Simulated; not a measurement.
# ¹¹B MAS NMR of BN at two fields

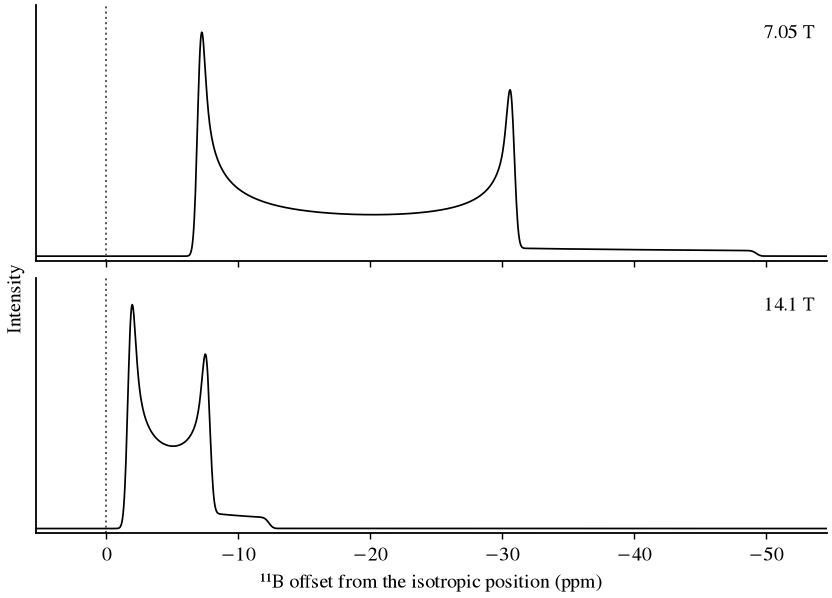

BN (space group Fmm2, No. 42). The field gradients at the nuclei come from a PBEsol calculation by the program. ¹¹B has spin 3/2. Drawn is its central transition under fast spinning, to second order in the quadrupolar coupling, with 0.59 ppm of broadening; dotted lines mark the isotropic shift.

| site | neighbours | atoms in the computed cell | C_Q (MHz) | η |
| --- | --- | --- | --- | --- |
| B | three N at 1.44 Å | 1 | 2.70 | 0.00 |

The steps and horns of the line aren't separate sites; they belong to crystallites turned differently against the field. The second-order effect pulls the line to the right of its isotropic position, the centre of gravity of B by 19.7 ppm at 7.05 T and by 4.9 ppm at 14.1 T. In ppm it falls with the square of the field, so the width shrinks by the same factor, 4.0. BN normally takes another structure (P6₃/mmc).

The run (SCF and fields at the nuclei, PBEsol, BN, 2 atoms, k-mesh 8×8×8, cutoff 420 eV) took 1.3 s on 4 threads of Intel Xeon 6975P-C (Granite Rapids), shared host.
